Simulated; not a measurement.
# Vibrational spectrum of crystalline ZrN

ZrN (space group Fm3̄m, No. 225), with a = 4.586 Å. The plot shows phonons computed with r²SCAN by density-functional perturbation theory on 4 × 4 × 4 wavevectors (a plane-wave cutoff of 500 eV and 20 × 20 × 20 k-points), at the computed lattice constants. Acoustic and optical branches have colours of their own. The density of states beside it is slightly smoothed.

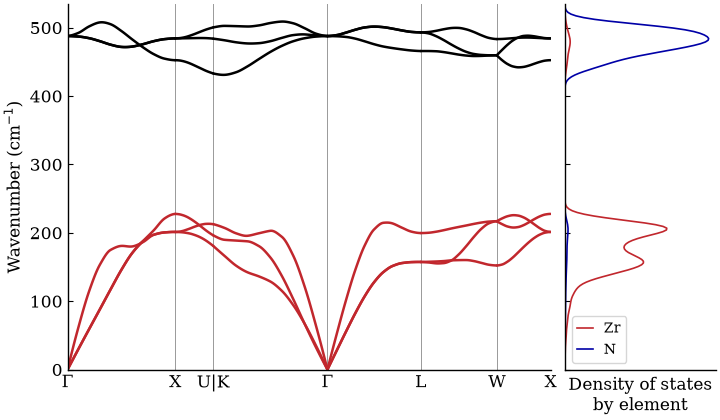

**What do the slopes of the acoustic branches at Γ tell?** The slopes of the acoustic branches next to Γ give speeds of sound towards X of 4.1 km/s for the two transverse waves and 8.5 km/s for the longitudinal one.

**What is the highest frequency on the path, in cm⁻¹ and in THz?** 509 cm⁻¹, which is 15.26 THz.

**What is the widest gap in the spectrum on these lines?** It runs from 228 to 431 cm⁻¹, with three branches below it.

**Which of the acoustic branches coincide along a line from Γ?** Along Γ–L, for example, the two lowest branches coincide: they are the transverse acoustic pair, which reaches 157 cm⁻¹ at L.

Zr has most of the kinetic energy under the gap (about 95 %), N over it (about 95 %).

Measured cost: 42 min on 4 threads of Arm Neoverse V1, shared host (DFPT phonons, r2SCAN, ZrN, 2 atoms, k-mesh 20×20×20, cutoff 500 eV, q-mesh 4×4×4).
